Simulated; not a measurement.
**Run report: C2H12InNSi, molecular dynamics (part 1 of 4)**

System: C2H12InNSi, SMILES [CH3][InH-]([CH3])[NH2+][SiH3].
Method: RKS PBE-d3bj/def2-SVP.

The geometry comes from this level: PBE0-D4/def2-TZVP. Figures and captions count atoms from 1; the log counts them from 0 in places.

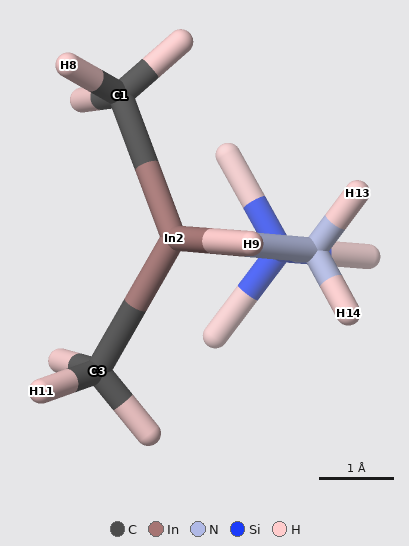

**Figure 1.** The structure as given in the input (stick view, seen at a tilt; atoms are numbered from 1 in the order of the input). Sticks mark near contacts.

**Input**
```yaml
crystal:
  periodic: [false, false, false]
  atoms:
    - {symbol: C, position_ang: [-0.651476, 1.240322, 1.867649]}
    - {symbol: In, position_ang: [1.007111, 0.190345, 0.939449]}
    - {symbol: C, position_ang: [0.952157, -1.974796, 0.784356]}
    - {symbol: N, position_ang: [0.398764, 0.680390, -1.408517]}
    - {symbol: Si, position_ang: [-1.170285, 0.048398, -1.907994]}
    - {symbol: H, position_ang: [-0.782412, 2.235494, 1.435642]}
    - {symbol: H, position_ang: [-1.587369, 0.688755, 1.759287]}
    - {symbol: H, position_ang: [-0.460554, 1.370499, 2.935646]}
    - {symbol: H, position_ang: [2.545905, 1.004900, 0.799717]}
    - {symbol: H, position_ang: [1.489820, -2.322602, -0.101095]}
    - {symbol: H, position_ang: [1.433683, -2.423996, 1.656327]}
    - {symbol: H, position_ang: [-0.072471, -2.348699, 0.737659]}
    - {symbol: H, position_ang: [0.474150, 1.690826, -1.446486]}
    - {symbol: H, position_ang: [1.185827, 0.299959, -1.922220]}
    - {symbol: H, position_ang: [-1.482574, 0.379634, -3.324041]}
    - {symbol: H, position_ang: [-2.183970, 0.661158, -1.021373]}
    - {symbol: H, position_ang: [-1.115305, -1.420986, -1.743906]}
basis:
  gaussian: {orbitals: def2-SVP}
hamiltonian: {xc: {name: PBE}, dispersion: d3bj}
md: {timestep: 2 fs, n_steps: 50, ensemble: nvt_nose_hoover, temperature: 1000, initial_velocities: maxwell_boltzmann, seed: 7}
```

Hardware: 4 threads of Arm Neoverse V1, 23 GiB of memory available, shared host.

Launched with:
```bash
dft run in.yaml --threads 4 --pin off --events-out ev --progress --plain --max-ram 11315MiB
```

**What the program printed**
```
Functional definition: PBE
  name "PBE"
  cite "Perdew, Burke & Ernzerhof, Phys. Rev. Lett. 77, 3865 (1996) doi:10.1103/PhysRevLett.77.3865"
  parent pbe
  parameter kappa = 0.804
  parameter beta = 0.06672455060314922
  exchange = pbe_x(kappa = kappa, mu = beta*pi^2/3)
  correlation = pbe_c(beta = beta)
1696 factors; their error is unknown
mean field evaluation 1: about -16774.6103 eV, gradient 9.5e1 eV
mean field evaluation 2: about -16730.3363 eV, gradient 1.5e2 eV
mean field evaluation 4: about -16795.8487 eV, gradient 1.4e1 eV
mean field evaluation 8: about -16796.3394 eV, gradient 1.6e-1 eV
mean field evaluation 16: about -16796.2704 eV, gradient 6.6e-4 eV
mean field -16796.27036231 eV, -617.2515508939 hartree, gradient 3.0e-5 eV, S^2 0.000000; 0 other end points of the search recorded, 0 dependent functions left out
the calculation of the forces begins
reference -16796.27041661 eV, -617.2515528896 hartree; 33, 33 occupied and 113, 113 virtual orbitals, 1696 factors
md step     0: t =     0.00 fs  T =  1000.0 K  F+E_penalty+E_count = -16796.65542814 eV  E_kin = 1.938900 eV  conserved = -16794.71652816 eV  (29 SCF iters)
these checks for a lower state are left out or cut short: starts, cluster_reference, orbital_swaps, neighbouring_geometries, increment
1696 factors; their error is unknown
mean field -16795.45350095 eV, -617.2215317928 hartree, gradient 1.2e-5 eV, S^2 0.000000; 0 other end points of the search recorded, 0 dependent functions left out
the calculation of the forces begins
reference -16795.45355474 eV, -617.2215337696 hartree; 33, 33 occupied and 113, 113 virtual orbitals, 1696 factors
md step     1: t =     2.00 fs  T =   723.1 K  F+E_penalty+E_count = -16795.84033403 eV  E_kin = 1.402112 eV  conserved = -16794.43826037 eV  (29 SCF iters, 5 dispersion substeps)
[... from here on the SCF iterations and repeated set-up lines of each step are left out, up to the last step ...]
md step     2: t =     4.00 fs  T =   572.0 K  F+E_penalty+E_count = -16795.63949204 eV  E_kin = 1.109023 eV  conserved = -16794.53079467 eV  (29 SCF iters, 5 dispersion substeps)
md step     3: t =     6.00 fs  T =   450.8 K  F+E_penalty+E_count = -16795.37743348 eV  E_kin = 0.874104 eV  conserved = -16794.50421506 eV  (29 SCF iters, 5 dispersion substeps)
md step     4: t =     8.00 fs  T =   419.6 K  F+E_penalty+E_count = -16795.30458413 eV  E_kin = 0.813501 eV  conserved = -16794.49281519 eV  (29 SCF iters, 5 dispersion substeps)
md step     5: t =    10.00 fs  T =   571.4 K  F+E_penalty+E_count = -16795.68125317 eV  E_kin = 1.107818 eV  conserved = -16794.57658081 eV  (29 SCF iters, 5 dispersion substeps)
md step     6: t =    12.00 fs  T =   696.9 K  F+E_penalty+E_count = -16795.95758383 eV  E_kin = 1.351193 eV  conserved = -16794.61176404 eV  (29 SCF iters, 5 dispersion substeps)
md step     7: t =    14.00 fs  T =   612.1 K  F+E_penalty+E_count = -16795.73719706 eV  E_kin = 1.186894 eV  conserved = -16794.55830138 eV  (29 SCF iters, 5 dispersion substeps)
md step     8: t =    16.00 fs  T =   609.1 K  F+E_penalty+E_count = -16795.72079388 eV  E_kin = 1.181041 eV  conserved = -16794.55056882 eV  (29 SCF iters, 5 dispersion substeps)
md step     9: t =    18.00 fs  T =   595.9 K  F+E_penalty+E_count = -16795.77843474 eV  E_kin = 1.155381 eV  conserved = -16794.63702589 eV  (29 SCF iters, 5 dispersion substeps)
md step    10: t =    20.00 fs  T =   518.2 K  F+E_penalty+E_count = -16795.43889436 eV  E_kin = 1.004713 eV  conserved = -16794.45143167 eV  (29 SCF iters, 5 dispersion substeps)
md step    11: t =    22.00 fs  T =   622.3 K  F+E_penalty+E_count = -16795.78844674 eV  E_kin = 1.206537 eV  conserved = -16794.60295052 eV  (29 SCF iters, 5 dispersion substeps)
md step    12: t =    24.00 fs  T =   478.3 K  F+E_penalty+E_count = -16795.39875611 eV  E_kin = 0.927353 eV  conserved = -16794.49644504 eV  (29 SCF iters, 5 dispersion substeps)
md step    13: t =    26.00 fs  T =   589.1 K  F+E_penalty+E_count = -16795.64761745 eV  E_kin = 1.142213 eV  conserved = -16794.53477202 eV  (29 SCF iters, 5 dispersion substeps)
md step    14: t =    28.00 fs  T =   609.3 K  F+E_penalty+E_count = -16795.69952881 eV  E_kin = 1.181430 eV  conserved = -16794.55272825 eV  (30 SCF iters, 5 dispersion substeps)
md step    15: t =    30.00 fs  T =   629.0 K  F+E_penalty+E_count = -16795.70857682 eV  E_kin = 1.219533 eV  conserved = -16794.52951130 eV  (29 SCF iters, 5 dispersion substeps)
md step    16: t =    32.00 fs  T =   694.5 K  F+E_penalty+E_count = -16795.92219055 eV  E_kin = 1.346644 eV  conserved = -16794.62266262 eV  (29 SCF iters, 5 dispersion substeps)
md step    17: t =    34.00 fs  T =   552.7 K  F+E_penalty+E_count = -16795.51083410 eV  E_kin = 1.071608 eV  conserved = -16794.49294503 eV  (30 SCF iters, 5 dispersion substeps)
md step    18: t =    36.00 fs  T =   561.6 K  F+E_penalty+E_count = -16795.62106839 eV  E_kin = 1.088869 eV  conserved = -16794.59222849 eV  (29 SCF iters, 5 dispersion substeps)
md step    19: t =    38.00 fs  T =   474.5 K  F+E_penalty+E_count = -16795.31802930 eV  E_kin = 0.919978 eV  conserved = -16794.46433119 eV  (30 SCF iters, 5 dispersion substeps)
md step    20: t =    40.00 fs  T =   514.9 K  F+E_penalty+E_count = -16795.46819307 eV  E_kin = 0.998423 eV  conserved = -16794.54245387 eV  (29 SCF iters, 5 dispersion substeps)
md step    21: t =    42.00 fs  T =   538.6 K  F+E_penalty+E_count = -16795.51413781 eV  E_kin = 1.044213 eV  conserved = -16794.54985777 eV  (29 SCF iters, 5 dispersion substeps)
md step    22: t =    44.00 fs  T =   613.6 K  F+E_penalty+E_count = -16795.65336621 eV  E_kin = 1.189736 eV  conserved = -16794.55194129 eV  (29 SCF iters, 5 dispersion substeps)
md step    23: t =    46.00 fs  T =   573.6 K  F+E_penalty+E_count = -16795.59907436 eV  E_kin = 1.112242 eV  conserved = -16794.58417744 eV  (29 SCF iters, 5 dispersion substeps)
md step    24: t =    48.00 fs  T =   568.7 K  F+E_penalty+E_count = -16795.57901881 eV  E_kin = 1.102684 eV  conserved = -16794.58278926 eV  (29 SCF iters, 5 dispersion substeps)
md step    25: t =    50.00 fs  T =   566.6 K  F+E_penalty+E_count = -16795.56817294 eV  E_kin = 1.098672 eV  conserved = -16794.58542584 eV  (29 SCF iters, 5 dispersion substeps)
md step    26: t =    52.00 fs  T =   479.2 K  F+E_penalty+E_count = -16795.36206318 eV  E_kin = 0.929163 eV  conserved = -16794.55793553 eV  (29 SCF iters, 5 dispersion substeps)
md step    27: t =    54.00 fs  T =   470.9 K  F+E_penalty+E_count = -16795.33464735 eV  E_kin = 0.912999 eV  conserved = -16794.55536921 eV  (29 SCF iters, 5 dispersion substeps)
md step    28: t =    56.00 fs  T =   519.8 K  F+E_penalty+E_count = -16795.38685266 eV  E_kin = 1.007783 eV  conserved = -16794.52227681 eV  (29 SCF iters, 5 dispersion substeps)
md step    29: t =    58.00 fs  T =   665.1 K  F+E_penalty+E_count = -16795.72870380 eV  E_kin = 1.289519 eV  conserved = -16794.59419526 eV  (29 SCF iters, 5 dispersion substeps)
md step    30: t =    60.00 fs  T =   656.9 K  F+E_penalty+E_count = -16795.65737344 eV  E_kin = 1.273648 eV  conserved = -16794.55227532 eV  (29 SCF iters, 5 dispersion substeps)
md step    31: t =    62.00 fs  T =   705.9 K  F+E_penalty+E_count = -16795.74934902 eV  E_kin = 1.368749 eV  conserved = -16794.56346937 eV  (29 SCF iters, 5 dispersion substeps)
md step    32: t =    64.00 fs  T =   541.9 K  F+E_penalty+E_count = -16795.46921673 eV  E_kin = 1.050703 eV  conserved = -16794.61478989 eV  (30 SCF iters, 5 dispersion substeps)
md step    33: t =    66.00 fs  T =   370.9 K  F+E_penalty+E_count = -16795.08341223 eV  E_kin = 0.719112 eV  conserved = -16794.57068557 eV  (29 SCF iters, 5 dispersion substeps)
md step    34: t =    68.00 fs  T =   397.8 K  F+E_penalty+E_count = -16795.10991097 eV  E_kin = 0.771369 eV  conserved = -16794.55378975 eV  (29 SCF iters, 5 dispersion substeps)
md step    35: t =    70.00 fs  T =   439.1 K  F+E_penalty+E_count = -16795.14565231 eV  E_kin = 0.851319 eV  conserved = -16794.51958139 eV  (29 SCF iters, 5 dispersion substeps)
md step    36: t =    72.00 fs  T =   744.6 K  F+E_penalty+E_count = -16795.80404336 eV  E_kin = 1.443678 eV  conserved = -16794.60017047 eV  (29 SCF iters, 5 dispersion substeps)
md step    37: t =    74.00 fs  T =   798.1 K  F+E_penalty+E_count = -16795.82604189 eV  E_kin = 1.547378 eV  conserved = -16794.53764660 eV  (30 SCF iters, 5 dispersion substeps)
md step    38: t =    76.00 fs  T =   785.0 K  F+E_penalty+E_count = -16795.86082296 eV  E_kin = 1.522090 eV  conserved = -16794.61749147 eV  (29 SCF iters, 5 dispersion substeps)
md step    39: t =    78.00 fs  T =   594.1 K  F+E_penalty+E_count = -16795.41489142 eV  E_kin = 1.151875 eV  conserved = -16794.55908823 eV  (30 SCF iters, 5 dispersion substeps)
md step    40: t =    80.00 fs  T =   437.6 K  F+E_penalty+E_count = -16795.07520395 eV  E_kin = 0.848435 eV  conserved = -16794.53595827 eV  (31 SCF iters, 5 dispersion substeps)
md step    41: t =    82.00 fs  T =   411.5 K  F+E_penalty+E_count = -16795.06373798 eV  E_kin = 0.797836 eV  conserved = -16794.58610329 eV  (29 SCF iters, 5 dispersion substeps)
md step    42: t =    84.00 fs  T =   474.6 K  F+E_penalty+E_count = -16795.19180688 eV  E_kin = 0.920139 eV  conserved = -16794.60358481 eV  (29 SCF iters, 5 dispersion substeps)
md step    43: t =    86.00 fs  T =   554.8 K  F+E_penalty+E_count = -16795.22039244 eV  E_kin = 1.075610 eV  conserved = -16794.49049080 eV  (29 SCF iters, 5 dispersion substeps)
md step    44: t =    88.00 fs  T =   649.0 K  F+E_penalty+E_count = -16795.45067103 eV  E_kin = 1.258287 eV  conserved = -16794.55432355 eV  (29 SCF iters, 5 dispersion substeps)
md step    45: t =    90.00 fs  T =   700.2 K  F+E_penalty+E_count = -16795.54591552 eV  E_kin = 1.357676 eV  conserved = -16794.56836213 eV  (29 SCF iters, 5 dispersion substeps)
md step    46: t =    92.00 fs  T =   617.2 K  F+E_penalty+E_count = -16795.24603429 eV  E_kin = 1.196655 eV  conserved = -16794.44717667 eV  (29 SCF iters, 5 dispersion substeps)
md step    47: t =    94.00 fs  T =   757.3 K  F+E_penalty+E_count = -16795.66833565 eV  E_kin = 1.468407 eV  conserved = -16794.61606172 eV  (29 SCF iters, 5 dispersion substeps)
md step    48: t =    96.00 fs  T =   600.0 K  F+E_penalty+E_count = -16795.20259036 eV  E_kin = 1.163256 eV  conserved = -16794.47339484 eV  (30 SCF iters, 5 dispersion substeps)
md step    49: t =    98.00 fs  T =   613.2 K  F+E_penalty+E_count = -16795.36264168 eV  E_kin = 1.189026 eV  conserved = -16794.62357287 eV  (29 SCF iters, 5 dispersion substeps)
these checks for a lower state are left out or cut short: starts, cluster_reference, orbital_swaps, neighbouring_geometries, increment
1696 factors; their error is unknown
mean field -16794.80999271 eV, -617.1978833009 hartree, gradient 2.5e-5 eV, S^2 0.000000; 0 other end points of the search recorded, 0 dependent functions left out
the calculation of the forces begins
reference -16794.81004792 eV, -617.1978853300 hartree; 33, 33 occupied and 113, 113 virtual orbitals, 1696 factors
1696 factors; their error is unknown
mean field evaluation 416: about -16793.3682 eV, gradient 2.4e1 eV
mean field -16794.80999271 eV, -617.1978833009 hartree, gradient 2.5e-5 eV, S^2 0.000000; 1 other end points of the search recorded, 0 dependent functions left out
the calculation of the forces begins
reference -16794.81004792 eV, -617.1978853300 hartree; 33, 33 occupied and 113, 113 virtual orbitals, 1696 factors
md step    50: t =   100.00 fs  T =   544.8 K  F+E_penalty+E_count = -16795.16954145 eV  E_kin = 1.056228 eV  conserved = -16794.57832707 eV  (31 SCF iters, 5 dispersion substeps)
```

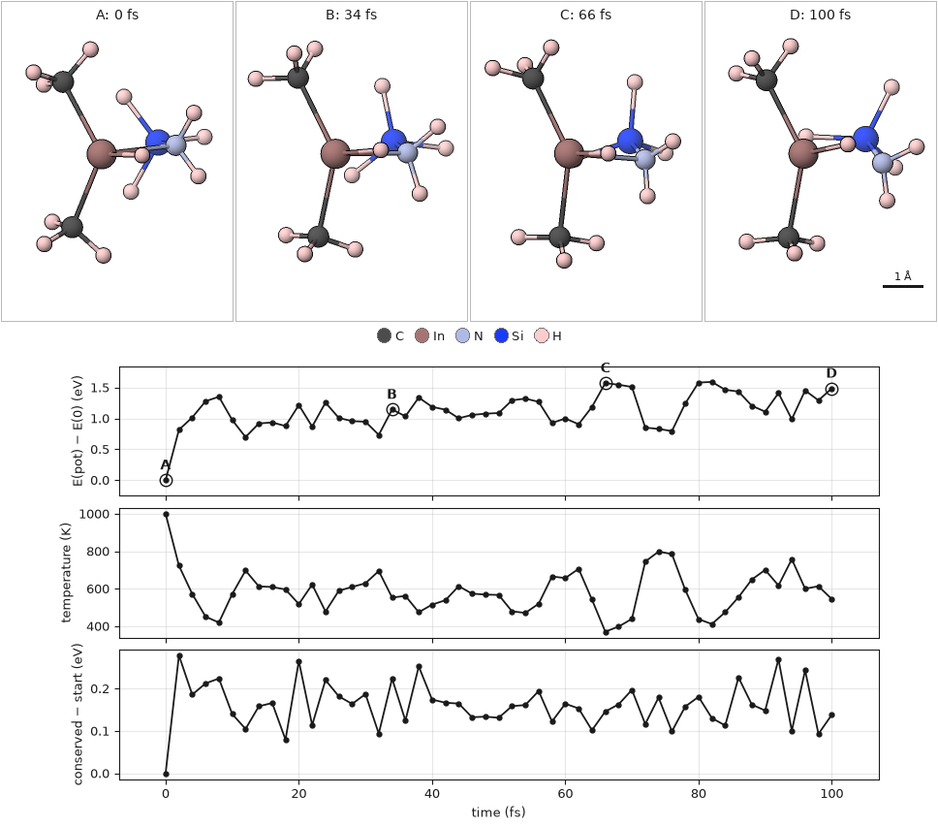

**Figure 2.** Frames of the molecular dynamics (ball-and-stick, seen at a tilt) above the curves, on which the letters mark them. The trajectory kept here has 51 frames over 100 fs. The temperature starts at 1000 K, ranges from 371 to 1000 K and averages 581 K over the second half. The potential energy ends 1.486 eV above its first value. The conserved quantity stays within 0.28 eV. After an unweighted best fit of the last frame on the first, the root-mean-square displacement is 1.11 Å, and H6 has moved furthest (2.07 Å).

```
Total energy: -16795.16959666 eV, -617.2110985025 hartree
Atom 0 at    -0.588014     1.313054     1.986322 Å, force    -2.890352     1.239947    -2.294210 eV/Å
Atom 1 at     0.957238     0.171161     1.019861 Å, force     0.914905     0.431398    -0.456575 eV/Å
Atom 2 at     1.376613    -1.997007     0.603358 Å, force    -1.979099     0.414243    -0.586078 eV/Å
Atom 3 at     0.511679     0.328706    -1.636477 Å, force    -2.603709     1.720307     1.271644 eV/Å
Atom 4 at    -1.251468     0.238297    -2.042070 Å, force    -0.769657     0.077370    -0.723041 eV/Å
Atom 5 at    -1.587390     0.939554     2.244537 Å, force    -0.179470    -1.350277     0.298361 eV/Å
Atom 6 at    -0.355670     1.860866     2.848427 Å, force     1.328104     0.905912     2.099480 eV/Å
Atom 7 at    -1.107652     2.197105     1.408534 Å, force     1.445508    -0.921198    -0.144220 eV/Å
Atom 8 at     2.476034     1.246230     0.932082 Å, force    -0.504281    -0.472770    -0.014186 eV/Å
Atom 9 at     0.981797    -2.081521    -0.547373 Å, force     1.666248    -0.212184     2.429023 eV/Å
Atom 10 at     2.453854    -1.996621     0.958712 Å, force    -0.761649    -0.671679    -1.030908 eV/Å
Atom 11 at     0.665889    -2.636913     1.240327 Å, force     1.026190     0.510389    -0.642559 eV/Å
Atom 12 at     0.907829     1.127299    -2.102489 Å, force     0.577438     0.879108    -0.279294 eV/Å
Atom 13 at     1.013578    -0.453825    -1.922270 Å, force     1.431498    -2.282702    -0.730381 eV/Å
Atom 14 at    -1.508725    -0.390399    -3.424056 Å, force     0.238991    -0.454315     0.643769 eV/Å
Atom 15 at    -1.859965     1.574018    -2.494118 Å, force     0.506896    -0.065924     0.790289 eV/Å
Atom 16 at    -2.074984    -0.391678    -0.890676 Å, force     0.552440     0.252374    -0.631114 eV/Å
Dipole moment:    -0.225357    -0.102911    -0.569454 e Å
```

**Trajectory as extended XYZ (Å, eV, eV/Å), 46 of the 51 frames kept, from step=0 to step=50**
```
17
Properties=species:S:1:pos:R:3:forces:R:3 step=0 time_fs=0.0 energy=-16796.65543 temperature=1000.0
C    -0.6515    1.2403    1.8676    0.1775  -0.1041  -0.1299
In    1.0071    0.1903    0.9394    0.0905   0.0364   0.0262
C     0.9522   -1.9748    0.7844    0.0036   0.2431  -0.0129
N     0.3988    0.6804   -1.4085    0.0206  -0.1387   0.4348
Si   -1.1703    0.0484   -1.9080   -0.3177  -0.1320  -0.0890
H    -0.7824    2.2355    1.4356   -0.0630   0.4997  -0.2155
H    -1.5874    0.6888    1.7593   -0.4734  -0.2905  -0.0574
H    -0.4606    1.3705    2.9356    0.1033   0.0609   0.5347
H     2.5459    1.0049    0.7997    0.1969   0.1071  -0.0267
H     1.4898   -2.3226   -0.1011    0.2723  -0.1735  -0.4433
H     1.4337   -2.4240    1.6563    0.2432  -0.2174   0.4411
H    -0.0725   -2.3487    0.7377   -0.5277  -0.1823  -0.0203
H     0.4742    1.6908   -1.4465    0.0704   0.6430  -0.0196
H     1.1858    0.3000   -1.9222    0.5160  -0.2274  -0.3177
H    -1.4826    0.3796   -3.3240   -0.0871   0.0686  -0.3268
H    -2.1840    0.6612   -1.0214   -0.2326   0.1368   0.1922
H    -1.1153   -1.4210   -1.7439    0.0073  -0.3298   0.0300
17
Properties=species:S:1:pos:R:3:forces:R:3 step=1 time_fs=2.0 energy=-16795.84033 temperature=723.1
C    -0.6332    1.2353    1.8658   -1.4290  -1.3193  -1.8563
In    1.0040    0.1915    0.9401   -0.4029  -0.3768   0.1640
C     0.9771   -1.9813    0.7747   -1.7605  -0.9538   0.6562
N     0.4067    0.6632   -1.3971   -2.9173   0.1279   2.0774
Si   -1.1763    0.0532   -1.9138    0.0530   0.2290  -0.3839
H    -0.7858    2.2259    1.4817   -0.2954   1.0842  -1.1193
H    -1.6267    0.7027    1.8741    0.4829   0.1436  -0.3963
H    -0.5230    1.4905    2.8550    0.9195   0.3249   3.4635
H     2.5106    0.9495    0.8115    0.7754   0.4488  -0.0891
H     1.4430   -2.2409   -0.2109    0.2303  -0.2602   0.6461
H     1.5069   -2.3999    1.7417   -0.8554   0.2615  -1.8622
H    -0.1729   -2.3545    0.6793    2.3717   0.5749   0.5224
H     0.5453    1.6403   -1.4299   -0.1273   2.0851   0.0904
H     1.1459    0.3291   -1.8838    3.5068  -2.0017  -2.2792
H    -1.4531    0.2939   -3.3784   -0.0905   0.1951   0.1146
H    -2.1259    0.6746   -0.9798   -0.4758   0.2603   0.1081
H    -1.1265   -1.3902   -1.7339    0.0147  -0.8235   0.1436
```

Run time: the run behind this (17 atoms in its input) took 1.8 min (wall time) on 4 threads of Arm Neoverse V1. The machine was shared, so the time is rough. The program was a development build.
